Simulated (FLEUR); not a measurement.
# Collinear magnetic orders of NdCd with FLEUR, part 3 of 3

A self-consistent run ends on one state, which hangs on the start. Several orders of NdCd are started in FLEUR and their energies compared.

FLEUR MaX-R8.1; PBE with U = 6 eV on Nd f; all-electron FLAPW, Dirac cores, scalar-relativistic bands.

So far, largest spin moment in the muffin-tin sphere (μB): step 2 (run 1 (ferro +)) 3.29; step 3 (order 2, typed as antiferro q=(1/2,1/2,1/2) +-) 3.10; step 4 (order 3, typed as antiferro q=(0,1/2,1/2) +-) 3.17.

## Step 6: Spin–orbit coupling, moments along [001]

Level of this step: PBE with U = 6 eV on Nd f; all-electron FLAPW, Dirac cores, scalar-relativistic bands with spin-orbit coupling (FLEUR).

Spin–orbit coupling ties the spins to the lattice and lets orbital moments form.

A new self-consistent run of the start ferro +, with the moments along z. Here n_mmp_mat seeds f states of whole m by Hund's three rules. The k list default-1 (kpts.xml, not shown) is a Γ-centred 6×6×6 mesh.

inp.xml reads:

```
<?xml version="1.0" encoding="UTF-8" standalone="no"?>
<fleurInput fleurInputVersion="0.39">
   <comment>
      NdCd
   </comment>
   <calculationSetup>
      <cutoffs Kmax="3.6" Gmax="10.8" GmaxXC="10.8" numbands="72"/>
      <scfLoop itmax="130" minDistance="0.0001" maxIterBroyd="15" imix="Anderson" alpha="0.05" precondParam="0.0" spinf="2.0" sdNocoIR="T"/>
      <coreElectrons ctail="T" frcor="F" kcrel="0" coretail_lmax="0"/>
      <xcFunctional name="pbe" relativisticCorrections="F"/>
      <magnetism jspins="2"/>
      <soc l_soc="T" theta="0.0" phi="0.0" spav="F"/>
      <expertModes spex="0" secvar="F"/>
      <geometryOptimization l_f="F" forcealpha="1.0" forcemix="BFGS" epsdisp="0.00001" epsforce="0.00001"/>
      <ldaU l_linMix="F" mixParam="0.05" spinf="1.0"/>
   </calculationSetup>
   <cell>
      <bzIntegration valenceElectrons="32.0" mode="hist" fermiSmearingEnergy="0.00293995">
         <kPointListSelection listName="default-1"/>
         <xi:include xmlns:xi="http://www.w3.org/2001/XInclude" href="kpts.xml"> </xi:include>
      </bzIntegration>
      <xi:include xmlns:xi="http://www.w3.org/2001/XInclude" href="sym.xml"> </xi:include>
      <bulkLattice scale="1.0">
         <bravaisMatrix>
            <row-1>    7.2652551748913110     0.0000000000000000     0.0000000000000000</row-1>
            <row-2>    0.0000000000000000     7.2652551748913110     0.0000000000000000</row-2>
            <row-3>    0.0000000000000000     0.0000000000000000     7.2652551748913110</row-3>
         </bravaisMatrix>
      </bulkLattice>
   </cell>
   <atomSpecies>
      <species name="Neodymium 3.001" element="Nd" atomicNumber="60">
         <mtSphere radius="2.8" gridPoints="925" logIncrement="0.014"/>
         <atomicCutoffs lmax="10" lnonsphr="8"/>
         <electronConfig flipSpins="F">
            <coreConfig>(1s1/2) (2s1/2) (2p1/2) (2p3/2) (3s1/2) (3p1/2) (3p3/2) (4s1/2) (3d3/2) (3d5/2) (4p1/2) (4p3/2) (4d3/2) (4d5/2)</coreConfig>
            <valenceConfig>(5s1/2) (5p1/2) (5p3/2) (6s1/2) (4f5/2) (4f7/2)</valenceConfig>
            <stateOccupation state="(4f5/2)" spinUp="1.2147857142857" spinDown="0.4995"/>
            <stateOccupation state="(4f7/2)" spinUp="2.2857142857143" spinDown="0.0"/>
         </electronConfig>
         <energyParameters s="6" p="6" d="5" f="4"/>
         <ldaU l="3" U="6.0" J="0.0" l_amf="F"/>
         <lo type="SCLO" l="0" n="5" eDeriv="0"/>
         <lo type="SCLO" l="1" n="5" eDeriv="0"/>
      </species>
      <species name="Cadmium (Cd)" element="Cd" atomicNumber="48">
         <mtSphere radius="2.8" gridPoints="925" logIncrement="0.014"/>
         <atomicCutoffs lmax="10" lnonsphr="8"/>
         <electronConfig flipSpins="F">
            <coreConfig>(1s1/2) (2s1/2) (2p1/2) (2p3/2) (3s1/2) (3p1/2) (3p3/2) (4s1/2) (3d3/2) (3d5/2)</coreConfig>
            <valenceConfig>(4p1/2) (4p3/2) (5s1/2) (4d3/2) (4d5/2)</valenceConfig>
         </electronConfig>
         <energyParameters s="5" p="5" d="4" f="4"/>
         <lo type="SCLO" l="1" n="4" eDeriv="0"/>
      </species>
   </atomSpecies>
   <atomGroups>
      <atomGroup species="Neodymium 3.001">
         <relPos label="                   1">1.000/2.000 1.000/2.000 1.000/2.000</relPos>
         <force calculate="T" relaxXYZ="TTT"/>
      </atomGroup>
      <atomGroup species="Cadmium (Cd)">
         <relPos label="                   2">.0000000000 .0000000000 .0000000000</relPos>
         <force calculate="T" relaxXYZ="TTT"/>
      </atomGroup>
   </atomGroups>
   <output dos="F" band="F" slice="F">
      <bandDOS minEnergy="-.5*Htr" maxEnergy="0.5*Htr" sigma="0.015" storeEVData="T"/>
      <plotting iplot="0" polar="F">
         <plot TwoD="T" vec1="  1.0  0.0  0.0" vec2="  0.0  1.0  0.0" vec3="  0.0  0.0  1.0" zero="  0.0  0.0  0.0" file="plot"/>
      </plotting>
      <moessbauerParams electricFieldGradient="F" isomerShift="F" coreHyperfine="F" valenceHyperfine="F"/>
   </output>
</fleurInput>
```

crystal.txt reads:

```
NdCd
&input film=F cartesian=F /
3.84460747000  0.00000000000  0.00000000000
0.00000000000  3.84460747000  0.00000000000
0.00000000000  0.00000000000  3.84460747000
1.8897261246
1.0 1.0 1.0

2
60 0.50000000000  0.50000000000  0.50000000000 : 3.001
48 0.00000000000  0.00000000000  0.00000000000

&soc 0.0000000 0.0000000 /
&kpt div1=6 div2=6 div3=6 gamma=T /
```

Launch:

```console
$ OMP_NUM_THREADS=1 inpgen -f crystal.txt > inpgen.log  # inp.xml is then edited as shown
$ OMP_NUM_THREADS=1 mpirun -n 4 fleur_MPI > fleur.log
```

Output:

```text
[banner, memory and clock lines left out]
Welcome to FLEUR        (www.flapw.de)
      MaX-Release 8.1          (www.max-centre.eu)

 ========== k-point set info ==========
 Selected k-point list: default-1
 k-point list type: mesh
 6 x 6 x 6
 Number of k points: 44

 [... set-up left out ...]
 Iteration:     1   Distance:      19.56262491 me/bohr^3
 Iteration:     2   Distance:      17.05878603 me/bohr^3
 Iteration:     3   Distance:      10.71186191 me/bohr^3
 Iteration:     4   Distance:       8.57251367 me/bohr^3
 Iteration:     5   Distance:       6.53552714 me/bohr^3
 Iteration:     6   Distance:       2.30080418 me/bohr^3
 Iteration:     7   Distance:       2.26643218 me/bohr^3
 Iteration:     8   Distance:       1.63483155 me/bohr^3
[... lines left out ...]
[... 110 iterations left out ...]
[... lines left out ...]
 Iteration:   125   Distance:       0.01959256 me/bohr^3
 Iteration:   126   Distance:       0.07653475 me/bohr^3
 Iteration:   127   Distance:       0.01873323 me/bohr^3
 Iteration:   128   Distance:       0.01825641 me/bohr^3
 Iteration:   129   Distance:       0.01893246 me/bohr^3
 Iteration:   130   Distance:       0.02530161 me/bohr^3

 ********************************************************************
 Run finished successfully
 Stop message:
   all done
 ********************************************************************

--- out.xml (last complete iteration) ---
<iteration numberForCurrentRun="  130" overallNumber="  130">
         [... left out ...]
         <bandgap value="0.0000000000" units="eV"/>
         <sumValenceSingleParticleEnergies value="-15.7209841544" units="Htr"/>
         <FermiEnergy value="0.2940835624" units="Htr"/>
         [... left out ...]
         <magneticMomentsInMTSpheres units="muBohr">
            <globalMagMoment atomType="1" vec="0.00000   0.00000   3.30850"/>
            <globalMagMoment atomType="2" vec="0.00000   0.00000   0.02241"/>
         </magneticMomentsInMTSpheres>
         <orbitalMomentsInMTSpheres units="muBohr">
            <globalMagMoment atomType="1" vec="0.00000   0.00000  -5.87684"/>
            <globalMagMoment atomType="2" vec="0.00000   0.00000   0.00078"/>
         </orbitalMomentsInMTSpheres>
         [... left out ...]
         <totalEnergy value="   -15226.0792274102" units="Htr">
            <sumOfEigenvalues value="    -9299.8748159093">
               <coreElectrons value="-9284.1538317548"/>
               <valenceElectrons value="-15.7209841544"/>
            </sumOfEigenvalues>
         [... left out ...]
            <freeEnergy value="-15226.0806277118"/>
            <extrapolationTo0K value="-15226.0799275610"/>
         </totalEnergy>
         [... left out ...]
         <ldaUDensityMatrixConvergence>
            <distance spin="1" distance="0.002594"/>
            <distance spin="2" distance="0.000019"/>
         </ldaUDensityMatrixConvergence>
         <densityConvergence units="me/bohr^3">
            <chargeDensity spin="1" distance="0.0169520943"/>
            <chargeDensity spin="2" distance="0.0105852598"/>
            <overallChargeDensity distance="0.0253016147"/>
            <spinDensity distance="0.0125964576"/>
         </densityConvergence>
      </iteration>
```

It took 3.9 min on 4 MPI ranks of Intel Xeon 6975P-C (Granite Rapids), shared host; peak memory 0.38 GiB.

The run stopped without converging, so none of its numbers is a property of the system.

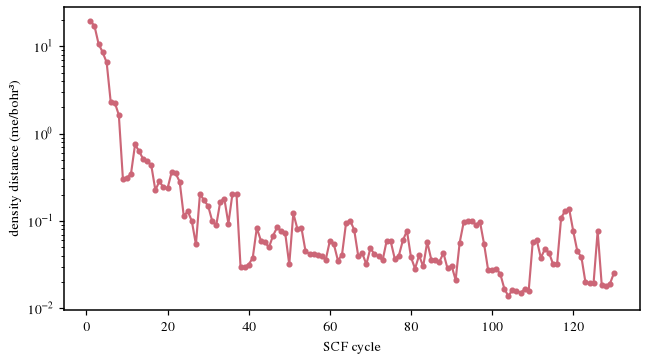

Distance of input and output densities by cycle.

After 130 cycles the density distance stands at 0.025 me/bohr³, above the threshold of 0.0001.

## Step 7: Summary of results

| Property | Result |
| --- | --- |
| lowest state found | ferromagnetic (typed ferro +) |
| largest site spin moment | 3.29 μB |
| next finished state | antiferromagnetic, 30.9 meV a seeded atom higher |

What this shows: The lowest state found is ferromagnetic, reached from the start ferro +, with moments up to 3.29 μB. The next finished state costs 31 meV a seeded atom. The self-consistent run with spin–orbit coupling gave no result. This is the lowest of 3 finished starts, no proof of the ground state. Open f shells have many stationary orbital fillings, so the state need not be the lowest, and spin-only moments miss the orbital part.

[Logs and program files are shortened in this print: banners, set-up blocks, solver, clock and traceback lines can be left out without a mark of their own.]

[Logs are printed without paths, hosts, clocks, repeated set-up lines and the standing remarks that a program may print on its own settings, such as how far it seeks lower states.]

[Hosts, paths, dates, database ids (printed as entryN), source tags and the programs' standing remarks are cut or masked in the printed files.]

[Where a cell is said to come from a database of computed structures, the database is the Materials Project.]
